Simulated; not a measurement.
# Ti$_{5}$Si$_{3}$: geometry relaxation (part 1 of 2)

- system: Ti$_{5}$Si$_{3}$ (P6₃/mcm, 16 atoms in the cell)
- method: DFT PBEsol, scalar-relativistic, plane waves, PAW, no spin polarisation

The structure derives from an entry of the Crystallography Open Database. Figures and captions count atoms from 1; the log counts them from 0 in places.

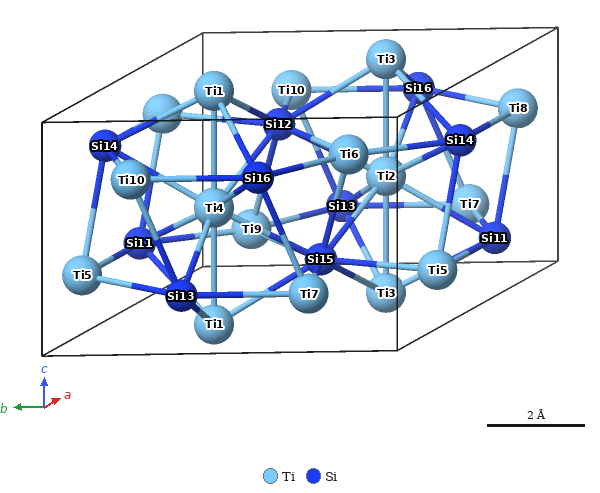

The starting structure (ball-and-stick view of the cell of the calculation, seen at an oblique angle; atoms are numbered from 1 in the order of the input).

**Results in brief**

```csv
quantity,value
outcome,converged
space group (tolerance 0.01 Å),P6₃/mcm (193)
electrons treated,144
free energy,−28481.7071 eV
Fermi energy,13.078 eV
gap on the k-point mesh,none (metallic)
pressure,0.00 GPa
final volume,241.10 Å³
largest force (length of the vector) at the end,0.001 eV/Å
final cell,"a = 7.401 Å, b = 7.401 Å, c = 5.082 Å, α = 90.00°, β = 90.00°, γ = 120.00°"
hardware,"4 threads of Intel Xeon @ 2.50GHz (Skylake/Cascade Lake), 189 GiB of memory available, shared host"
wall time,5.8 min (CPU time 13 min)
peak memory,1.3 GiB
```

Results for this metal are sensitive to the k-point mesh.

**Input file**
```yaml
crystal:
  lattice:
    - [7.4036785921, 0.0, 0.0]
    - [-3.701839296, 6.4117737422, 0.0]
    - [0.0, 0.0, 5.0683244178]
  atoms:
    - { symbol: Ti, position: [0.3333333333, 0.6666666667, 0.0] }
    - { symbol: Ti, position: [0.6666666667, 0.3333333333, 0.5] }
    - { symbol: Ti, position: [0.6666666667, 0.3333333333, 0.0] }
    - { symbol: Ti, position: [0.3333333333, 0.6666666667, 0.5] }
    - { symbol: Ti, position: [0.249649443, 0.0, 0.25] }
    - { symbol: Ti, position: [0.249649443, 0.249649443, 0.75] }
    - { symbol: Ti, position: [0.0, 0.249649443, 0.25] }
    - { symbol: Ti, position: [0.750350557, 0.0, 0.75] }
    - { symbol: Ti, position: [0.750350557, 0.750350557, 0.25] }
    - { symbol: Ti, position: [0.0, 0.750350557, 0.75] }
    - { symbol: Si, position: [0.6076222159, 0.0, 0.25] }
    - { symbol: Si, position: [0.6076222159, 0.6076222159, 0.75] }
    - { symbol: Si, position: [0.0, 0.6076222159, 0.25] }
    - { symbol: Si, position: [0.3923777841, 0.0, 0.75] }
    - { symbol: Si, position: [0.3923777841, 0.3923777841, 0.25] }
    - { symbol: Si, position: [0.0, 0.3923777841, 0.75] }
basis:
  ecutwfc: 420
kpoints:
  mp_grid: { grid: [6, 6, 8] }
hamiltonian:
  xc: pbesol
scf:
  occupations: { method: fermi_dirac, width: 0.15 }
output:
  forces: true
  stress: true
  eigenvalues: true
relax:
  adjacent_minimum: "off"
  f_tol: 0.001
  max_steps: 60
  cell: { stress_tol: 0.01 }
```

Command:
```bash
dft run input.yaml --threads 4 --pin off --max-ram 10240MiB --backend cpu --events-out ev --progress --plain --runs-dir out
```

**What the program printed**
```
band count auto-derived: 91 (N_el = 144.0; filled up to band 72; 88 by the electrons, moments and atoms)
Engine: dft, x86_64-unknown-linux-gnu
Pseudopotentials: kind: paw
Pseudopotential: Ti, paw, valence charge 12, recommended cutoff 420 eV (normal), Ti.paw
Pseudopotential: Si, paw, valence charge 4, recommended cutoff 420 eV (normal), Si.paw
Functional definition: PBEsol
  exchange = pbesol_x
  correlation = pbesol_c
Crystal: 16 atoms, lattice volume = 240.597 Å³
Basis set: ecut = 420 eV, 4685 PW (Γ), exchange–correlation on 100×100×72 points (8 copies of the dense FFT grid, shifted against one another)
Bands: 91, of which v1, the nominal top of the filled ones, is band 72 counted from 1 (71 counted from 0)
Symmetry: 24 space group operations
Space group: P63/mcm (ITA 193), of the structure as read, at distance tolerance 6.2e-5 Å
k-points: 35 of 288
Non-local potential: Ti, projectors of the file, l = 0: 3, l = 1: 2, l = 2: 3, l = 3: 1
Non-local potential: Si, projectors of the file, l = 0: 2, l = 1: 2, l = 2: 2
PAW form: soft (Blöchl's): semilocal exchange-correlation on the pseudo side does not see the compensation charge
PAW frozen core: Ti, regenerated for the run's functional, and the local potential with it (the file was generated under x = pbe(κ = 0.804, μ = 0.2195149727645171), c = pbe(β = 0.06672455060314922))
PAW frozen core: Si, regenerated for the run's functional, and the local potential with it (the file was generated under x = pbe(κ = 0.804, μ = 0.2195149727645171), c = pbe(β = 0.06672455060314922))
PAW one-centre angular grid: Ti, 590 points (default); XC on 64 Gauss nodes
PAW one-centre angular grid: Si, 110 points (default); XC on 64 Gauss nodes
Initial density: superposition of atomic densities (neutral atoms: chi_scale 0, normalization atom), corrected by the library's trained network
Initial wavefunctions: pseudopotential atomic-orbital guess
Functional: x = pbesol(κ = 0.804, μ = 0.12345679012345678), c = pbesol(β = 0.046)
SCF iter   1: F=—  HF=-28481.719502 eV  |F-HF|=—  |Δ(HF+E_count)|=         —  Δρ=5.59e-3  dr2=6.25e-2  ethr=1.77e-3  ⟨swp⟩=5.4  Hψ=12214  notcnv=0
preconditioner: auto → Kerker (q_TF=auto, 2.505 Å⁻¹)  [metal: Δε(μ)=0.007 eV  Ē_g=4.562 eV  σ=0.150 eV  W_gap=0.01  n_scr=58 (ndim 8)  ℏωp=19.2 eV  f_vac=0.000  D(μ)=10.28/eV (n_scr^D=82)]
SCF iter   2: F=—  HF=-28481.706162 eV  |F-HF|=—  |Δ(HF+E_count)|=   1.33e-2  Δρ=2.48e-3  dr2=1.34e-2  ethr=4.34e-5  ⟨swp⟩=2.3  Hψ=4774  notcnv=0
SCF iter   3: F=—  HF=-28481.703931 eV  |F-HF|=—  |Δ(HF+E_count)|=   2.23e-3  Δρ=5.56e-4  dr2=9.58e-4  ethr=9.28e-6  ⟨swp⟩=2.8  Hψ=5426  notcnv=0
SCF iter   4: F=—  HF=-28481.703763 eV  |F-HF|=—  |Δ(HF+E_count)|=   1.68e-4  Δρ=1.15e-4  dr2=5.77e-5  ethr=6.65e-7  ⟨swp⟩=2.0  Hψ=4132  notcnv=0
SCF iter   5: F=—  HF=-28481.703492 eV  |F-HF|=—  |Δ(HF+E_count)|=   2.72e-4  Δρ=2.63e-5  dr2=4.13e-6  ethr=4.01e-8  ⟨swp⟩=2.0  Hψ=4383  notcnv=0
SCF iter   6: F=—  HF=-28481.703491 eV  |F-HF|=—  |Δ(HF+E_count)|=   9.70e-7  Δρ=9.16e-6  dr2=4.17e-7  ethr=2.87e-9  ⟨swp⟩=2.0  Hψ=4128  notcnv=0
SCF iter   7: F=-28481.703490 eV  HF=-28481.703490 eV  |F-HF|=2.46e-8  |Δ(HF+E_count)|=   1.25e-7  Δρ=2.66e-6  dr2=3.01e-8  ethr=6.94e-11  ⟨swp⟩=7.3  Hψ=11259  notcnv=0
SCF 1 converged in 7 iterations: F = -28481.703490 eV  dr2 = 3.01e-8
  greatest PAW one-centre occupation: 0.999 electrons in one spin orbital (limit 2), on the Ti atom at site 9 (counted from 0), in its partial waves of l = 0
relax step   1: F+E_penalty+E_count = -28481.70349044 eV  Δ(F+E_penalty+E_count) = +0.000e0 eV  max|allowed force component| = 7.822e-2 eV/Å  Δτ_max = 0.0000 Å  P = +0.373 GPa  Ω = 240.597 Å³  (7 SCF iters, dr2 threshold 1.00e-7 eV, accepted)
Crystal: 16 atoms, lattice volume = 241.146 Å³
Basis set: ecut = 420 eV, 4709 PW (Γ), exchange–correlation on 100×100×72 points (8 copies of the dense FFT grid, shifted against one another)
Initial density: handed on by an earlier stage of this run
Initial wavefunctions: those handed on with the density
iter 1 solved again at ethr=3.25e-5 eV; its pass at ethr=3.10e-3 eV (dr2=4.68e-2 eV) is discarded
SCF iter   1: F=—  HF=-28481.710339 eV  |F-HF|=—  |Δ(HF+E_count)|=         —  Δρ=2.13e-3  dr2=4.69e-2  ethr=3.25e-5  ⟨swp⟩=1.1  Hψ=12054  notcnv=0
preconditioner: auto → Kerker (q_TF=auto, 2.504 Å⁻¹)  [metal: Δε(μ)=0.002 eV  Ē_g=4.522 eV  σ=0.150 eV  W_gap=0.00  n_scr=58 (ndim 8)  ℏωp=19.1 eV  f_vac=0.000  D(μ)=10.94/eV (n_scr^D=82)]
SCF iter   2: F=—  HF=-28481.707695 eV  |F-HF|=—  |Δ(HF+E_count)|=   2.64e-3  Δρ=1.02e-3  dr2=1.35e-2  ethr=3.25e-5  ⟨swp⟩=1.0  Hψ=3185  notcnv=0
SCF iter   3: F=—  HF=-28481.706348 eV  |F-HF|=—  |Δ(HF+E_count)|=   1.35e-3  Δρ=1.91e-4  dr2=2.99e-4  ethr=9.40e-6  ⟨swp⟩=1.9  Hψ=3399  notcnv=0
SCF iter   4: F=—  HF=-28481.706046 eV  |F-HF|=—  |Δ(HF+E_count)|=   3.02e-4  Δρ=6.87e-5  dr2=2.24e-5  ethr=2.07e-7  ⟨swp⟩=2.0  Hψ=4279  notcnv=0
SCF iter   5: F=—  HF=-28481.706040 eV  |F-HF|=—  |Δ(HF+E_count)|=   6.15e-6  Δρ=3.10e-5  dr2=3.36e-6  ethr=1.55e-8  ⟨swp⟩=2.4  Hψ=5781  notcnv=0
SCF iter   6: F=-28481.706039 eV  HF=-28481.706039 eV  |F-HF|=1.30e-7  |Δ(HF+E_count)|=   8.88e-7  Δρ=7.81e-6  dr2=1.77e-7  ethr=1.11e-9  ⟨swp⟩=7.7  Hψ=12399  notcnv=0
SCF 2 converged in 6 iterations: F = -28481.706039 eV  dr2 = 1.77e-7
relax step   2: F+E_penalty+E_count = -28481.70603931 eV  Δ(F+E_penalty+E_count) = -2.549e-3 eV  max|allowed force component| = 5.057e-2 eV/Å  Δτ_max = 0.0139 Å  P = -0.086 GPa  Ω = 241.146 Å³  energy of the carried Pulay correction = -7.594e-5 eV  (6 SCF iters, dr2 threshold 1.60e-6 eV, accepted)
Crystal: 16 atoms, lattice volume = 241.096 Å³
iter 1 solved again at ethr=4.32e-6 eV; its pass at ethr=3.10e-3 eV (dr2=6.22e-3 eV) is discarded
SCF iter   1: F=—  HF=-28481.707824 eV  |F-HF|=—  |Δ(HF+E_count)|=         —  Δρ=7.55e-4  dr2=6.16e-3  ethr=4.32e-6  ⟨swp⟩=1.1  Hψ=11830  notcnv=0
preconditioner: auto → Kerker (q_TF=auto, 2.504 Å⁻¹)  [metal: Δε(μ)=0.008 eV  Ē_g=4.533 eV  σ=0.150 eV  W_gap=0.01  n_scr=58 (ndim 8)  ℏωp=19.1 eV  f_vac=0.000  D(μ)=10.60/eV (n_scr^D=82)]
SCF iter   2: F=—  HF=-28481.707461 eV  |F-HF|=—  |Δ(HF+E_count)|=   3.63e-4  Δρ=3.74e-4  dr2=1.88e-3  ethr=4.28e-6  ⟨swp⟩=1.0  Hψ=3185  notcnv=0
SCF iter   3: F=—  HF=-28481.707253 eV  |F-HF|=—  |Δ(HF+E_count)|=   2.08e-4  Δρ=7.33e-5  dr2=4.24e-5  ethr=1.31e-6  ⟨swp⟩=2.0  Hψ=3452  notcnv=0
SCF iter   4: F=—  HF=-28481.706985 eV  |F-HF|=—  |Δ(HF+E_count)|=   2.67e-4  Δρ=2.74e-5  dr2=3.46e-6  ethr=2.95e-8  ⟨swp⟩=2.0  Hψ=4304  notcnv=0
SCF iter   5: F=—  HF=-28481.706984 eV  |F-HF|=—  |Δ(HF+E_count)|=   9.42e-7  Δρ=1.21e-5  dr2=5.37e-7  ethr=2.40e-9  ⟨swp⟩=2.4  Hψ=5928  notcnv=0
SCF iter   6: F=-28481.706984 eV  HF=-28481.706984 eV  |F-HF|=1.78e-8  |Δ(HF+E_count)|=   1.44e-7  Δρ=2.98e-6  dr2=2.50e-8  ethr=1.11e-10  ⟨swp⟩=7.1  Hψ=12273  notcnv=0
SCF 3 converged in 6 iterations: F = -28481.706984 eV  dr2 = 2.50e-8
relax step   3: F+E_penalty+E_count = -28481.70698415 eV  Δ(F+E_penalty+E_count) = -9.448e-4 eV  max|allowed force component| = 2.469e-3 eV/Å  Δτ_max = 0.0056 Å  P = -0.003 GPa  Ω = 241.096 Å³  energy of the carried Pulay correction = -6.898e-5 eV  (6 SCF iters, dr2 threshold 1.60e-7 eV, accepted)
Crystal: 16 atoms, lattice volume = 241.089 Å³
iter 1 solved again at ethr=1.49e-9 eV; its pass at ethr=3.10e-3 eV (dr2=2.15e-6 eV) is discarded
SCF iter   1: F=—  HF=-28481.707217 eV  |F-HF|=—  |Δ(HF+E_count)|=         —  Δρ=1.58e-5  dr2=2.15e-6  ethr=1.49e-9  ⟨swp⟩=1.0  Hψ=11841  notcnv=0
preconditioner: auto → Kerker (q_TF=auto, 2.504 Å⁻¹)  [metal: Δε(μ)=0.001 eV  Ē_g=4.531 eV  σ=0.150 eV  W_gap=0.00  n_scr=58 (ndim 8)  ℏωp=19.1 eV  f_vac=0.000  D(μ)=10.66/eV (n_scr^D=82)]
SCF iter   2: F=—  HF=-28481.706986 eV  |F-HF|=—  |Δ(HF+E_count)|=   2.31e-4  Δρ=7.06e-6  dr2=5.06e-7  ethr=1.49e-9  ⟨swp⟩=1.0  Hψ=3185  notcnv=0
SCF iter   3: F=—  HF=-28481.706986 eV  |F-HF|=—  |Δ(HF+E_count)|=   3.85e-8  Δρ=1.13e-6  dr2=5.36e-9  ethr=3.51e-10  ⟨swp⟩=2.0  Hψ=3334  notcnv=0
SCF iter   4: F=—  HF=-28481.706986 eV  |F-HF|=—  |Δ(HF+E_count)|=  3.71e-10  Δρ=3.13e-7  dr2=4.13e-10  ethr=3.72e-12  ⟨swp⟩=2.0  Hψ=4514  notcnv=0
iter 5 did not close the SCF: its close was put off for the readings that it lacked (scf_convergence_deferred on its scf_iter line)
SCF iter   5: F=-28481.706986 eV  HF=-28481.706986 eV  |F-HF|=5.46e-11  |Δ(HF+E_count)|=  8.00e-11  Δρ=1.25e-7  dr2=7.07e-11  ethr=1.00e-12  ⟨swp⟩=2.4  Hψ=4096  notcnv=0
SCF iter   6: F=-28481.706986 eV  HF=-28481.706986 eV  |F-HF|=1.46e-11  |Δ(HF+E_count)|=  1.46e-11  Δρ=4.70e-8  dr2=1.11e-11  ethr=1.00e-12  ⟨swp⟩=3.0  Hψ=9131  notcnv=0
SCF 4 converged in 6 iterations: F = -28481.706986 eV  dr2 = 1.11e-11
relax step   4: F+E_penalty+E_count = -28481.70698637 eV  Δ(F+E_penalty+E_count) = -2.222e-6 eV  max|allowed force component| = 1.314e-3 eV/Å  Δτ_max = 0.0001 Å  P = +0.000 GPa  Ω = 241.089 Å³  energy of the carried Pulay correction = -6.812e-5 eV  (6 SCF iters, dr2 threshold 3.81e-10 eV, accepted)
Crystal: 16 atoms, lattice volume = 241.097 Å³
iter 1 solved again at ethr=1.40e-9 eV; its pass at ethr=3.10e-3 eV (dr2=2.02e-6 eV) is discarded
SCF iter   1: F=—  HF=-28481.707217 eV  |F-HF|=—  |Δ(HF+E_count)|=         —  Δρ=1.60e-5  dr2=2.02e-6  ethr=1.40e-9  ⟨swp⟩=2.0  Hψ=12460  notcnv=0
SCF iter   2: F=—  HF=-28481.706986 eV  |F-HF|=—  |Δ(HF+E_count)|=   2.31e-4  Δρ=8.04e-6  dr2=5.32e-7  ethr=1.40e-9  ⟨swp⟩=1.0  Hψ=3185  notcnv=0
SCF iter   3: F=—  HF=-28481.706986 eV  |F-HF|=—  |Δ(HF+E_count)|=   6.77e-8  Δρ=1.37e-6  dr2=5.78e-9  ethr=3.69e-10  ⟨swp⟩=2.1  Hψ=3688  notcnv=0
SCF iter   4: F=—  HF=-28481.706986 eV  |F-HF|=—  |Δ(HF+E_count)|=  8.73e-11  Δρ=3.06e-7  dr2=2.12e-10  ethr=4.02e-12  ⟨swp⟩=2.0  Hψ=4490  notcnv=0
iter 5 did not close the SCF: its close was put off for the readings that it lacked (scf_convergence_deferred on its scf_iter line)
SCF iter   5: F=-28481.706986 eV  HF=-28481.706986 eV  |F-HF|=1.09e-11  |Δ(HF+E_count)|=  1.82e-11  Δρ=1.09e-7  dr2=3.14e-11  ethr=1.00e-12  ⟨swp⟩=1.0  Hψ=3185  notcnv=0
iter 6 did not close the SCF: its close was put off for the readings that it lacked (scf_convergence_deferred on its scf_iter line)
SCF iter   6: F=-28481.706986 eV  HF=-28481.706986 eV  |F-HF|=0.00e0  |Δ(HF+E_count)|=  3.64e-12  Δρ=5.03e-8  dr2=7.78e-12  ethr=1.00e-12  ⟨swp⟩=1.0  Hψ=3185  notcnv=0
iter 7 did not close the SCF: its close was put off for the readings that it lacked (scf_convergence_deferred on its scf_iter line)
SCF iter   7: F=-28481.706986 eV  HF=-28481.706986 eV  |F-HF|=3.64e-12  |Δ(HF+E_count)|=  3.64e-12  Δρ=1.04e-8  dr2=6.99e-13  ethr=1.00e-12  ⟨swp⟩=1.0  Hψ=3185  notcnv=0
iter 8 did not close the SCF: its close was put off for the readings that it lacked (scf_convergence_deferred on its scf_iter line)
SCF iter   8: F=-28481.706986 eV  HF=-28481.706986 eV  |F-HF|=1.09e-11  |Δ(HF+E_count)|=  7.28e-12  Δρ=2.38e-9  dr2=1.99e-14  ethr=1.00e-12  ⟨swp⟩=1.0  Hψ=3185  notcnv=0
SCF iter   9: F=-28481.706986 eV  HF=-28481.706986 eV  |F-HF|=0.00e0  |Δ(HF+E_count)|=  3.64e-12  Δρ=8.14e-10  dr2=1.91e-15  ethr=1.00e-12  ⟨swp⟩=1.0  Hψ=6510  notcnv=0
SCF 5 converged in 9 iterations: F = -28481.706986 eV  dr2 = 1.91e-15
relax step   5: F+E_penalty+E_count = -28481.70698566 eV  Δ(F+E_penalty+E_count) = +7.123e-7 eV  max|allowed force component| = 5.700e-4 eV/Å  Δτ_max = 0.0002 Å  P = -0.005 GPa  Ω = 241.097 Å³  energy of the carried Pulay correction = -6.913e-5 eV  (9 SCF iters, dr2 threshold 1.08e-10 eV, accepted)
Initial wavefunctions: pseudopotential atomic-orbital guess (no wavefunctions were taken with the density)
iter 1 solved again at ethr=4.31e-7 eV; its pass at ethr=3.10e-3 eV (dr2=6.21e-4 eV) is discarded
SCF iter   1: F=—  HF=-28481.707305 eV  |F-HF|=—  |Δ(HF+E_count)|=         —  Δρ=6.27e-5  dr2=1.97e-7  ethr=4.31e-7  ⟨swp⟩=3.3  Hψ=19703  notcnv=0
eigensolver tolerance schedule: the retry pair's looser diagonalisation over-reported the residual by 3144.82 of it (diagonalisation noise at 0.78 of the residual, at the tolerance the schedule requests for it); recorded, not acted on — ethr = c·dr2/N_el stays at c = 1.0e-1
SCF iter   2: F=—  HF=-28481.707055 eV  |F-HF|=—  |Δ(HF+E_count)|=   2.50e-4  Δρ=3.18e-5  dr2=5.04e-8  ethr=1.37e-10  ⟨swp⟩=3.0  Hψ=5484  notcnv=0
SCF iter   3: F=—  HF=-28481.707055 eV  |F-HF|=—  |Δ(HF+E_count)|=   7.80e-7  Δρ=7.83e-7  dr2=6.21e-10  ethr=3.50e-11  ⟨swp⟩=1.0  Hψ=3185  notcnv=0
SCF iter   4: F=—  HF=-28481.707055 eV  |F-HF|=—  |Δ(HF+E_count)|=  3.46e-10  Δρ=1.47e-7  dr2=2.41e-11  ethr=1.00e-12  ⟨swp⟩=2.5  Hψ=5139  notcnv=0
SCF iter   5: F=—  HF=-28481.707055 eV  |F-HF|=—  |Δ(HF+E_count)|=  7.28e-12  Δρ=7.65e-8  dr2=7.05e-12  ethr=1.00e-12  ⟨swp⟩=1.0  Hψ=3185  notcnv=0
iter 6 did not close the SCF: its close was put off for the readings that it lacked (scf_convergence_deferred on its scf_iter line)
SCF iter   6: F=-28481.707055 eV  HF=-28481.707055 eV  |F-HF|=3.64e-12  |Δ(HF+E_count)|=  7.28e-12  Δρ=2.33e-8  dr2=8.23e-13  ethr=1.00e-12  ⟨swp⟩=1.0  Hψ=3185  notcnv=0
iter 7 did not close the SCF: its close was put off for the readings that it lacked (scf_convergence_deferred on its scf_iter line)
SCF iter   7: F=-28481.707055 eV  HF=-28481.707055 eV  |F-HF|=3.64e-12  |Δ(HF+E_count)|=  3.64e-12  Δρ=5.73e-9  dr2=5.97e-14  ethr=1.00e-12  ⟨swp⟩=1.0  Hψ=3185  notcnv=0
iter 8 did not close the SCF: its close was put off for the readings that it lacked (scf_convergence_deferred on its scf_iter line)
SCF iter   8: F=-28481.707055 eV  HF=-28481.707055 eV  |F-HF|=0.00e0  |Δ(HF+E_count)|=  7.28e-12  Δρ=1.23e-9  dr2=3.09e-15  ethr=1.00e-12  ⟨swp⟩=1.0  Hψ=3185  notcnv=0
iter 9 did not close the SCF: its close was put off for the readings that it lacked (scf_convergence_deferred on its scf_iter line)
SCF iter   9: F=-28481.707055 eV  HF=-28481.707055 eV  |F-HF|=7.28e-12  |Δ(HF+E_count)|=  3.64e-12  Δρ=2.30e-10  dr2=1.26e-16  ethr=1.00e-12  ⟨swp⟩=1.0  Hψ=3185  notcnv=0
SCF iter  10: F=-28481.707055 eV  HF=-28481.707055 eV  |F-HF|=7.28e-12  |Δ(HF+E_count)|=  3.64e-12  Δρ=4.20e-11  dr2=6.48e-18  ethr=1.00e-12  ⟨swp⟩=1.4  Hψ=6672  notcnv=0
SCF 6 converged in 10 iterations: F = -28481.707055 eV  dr2 = 6.48e-18
relax step   6: F+E_penalty+E_count = -28481.70705459 eV  Δ(F+E_penalty+E_count) = -6.893e-5 eV  max|allowed force component| = 5.687e-4 eV/Å  Δτ_max = 0.0000 Å  P = -0.005 GPa  Ω = 241.097 Å³  stress off target by 5.22e-3 GPa  SCF on the basis re-selected at this cell (its energy is not comparable with the rows above)  (10 SCF iters)
```

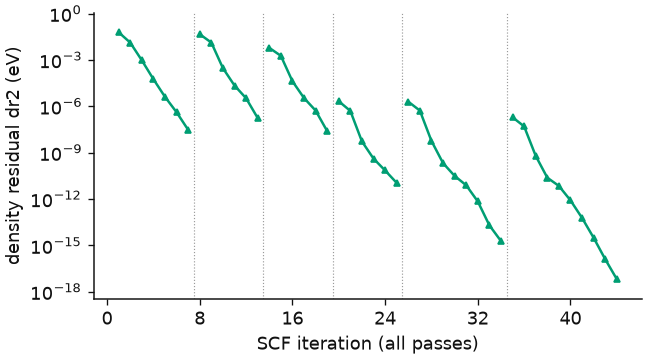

Convergence of the self-consistent field: density residual dr2 against the SCF iteration. The dotted lines part the SCF passes of the relaxation: geometry steps, rejected trials and re-solves on a re-selected basis. The 6 passes take 6 to 10 iterations each, 44 in all.

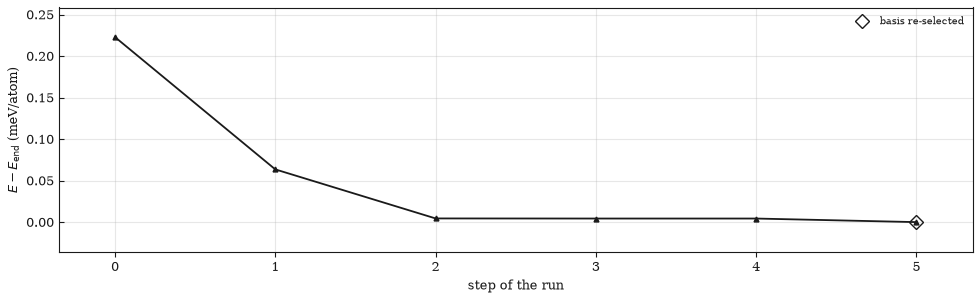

Progress of the relaxation, step by step (the first geometry is step 0 here and step 1 in the log). Over 4 geometry steps the energy falls by 0.2 meV per atom. Largest force component: 0.078 eV/Å at the start, 0.00057 eV/Å at the end. The pressure goes from 0.37 to 0.00 GPa. The largest moves relative to the cell, 0.008 Å, are those of Ti5, Ti6, Ti7, Ti8, Ti9 and Ti10. Largest moves by element: Ti 0.008 Å, Si 0.002 Å. The volume changes by +0.2 %, with a = b 7.404 → 7.401 Å (0.0 %), c 5.068 → 5.082 Å (+0.3 %). Among the contacts that change: Ti10–Si13 2.746 → 2.756 Å, Ti1–Ti4 2.534 → 2.541 Å, Ti10–Si16 2.650 → 2.656 Å. The space group stays P6_3/mcm (No. 193). A last SCF at the same geometry on a re-selected plane-wave basis shifts the energy by next to nothing (0.0 meV per atom). (Atoms are counted from 1 in the order of the input.)
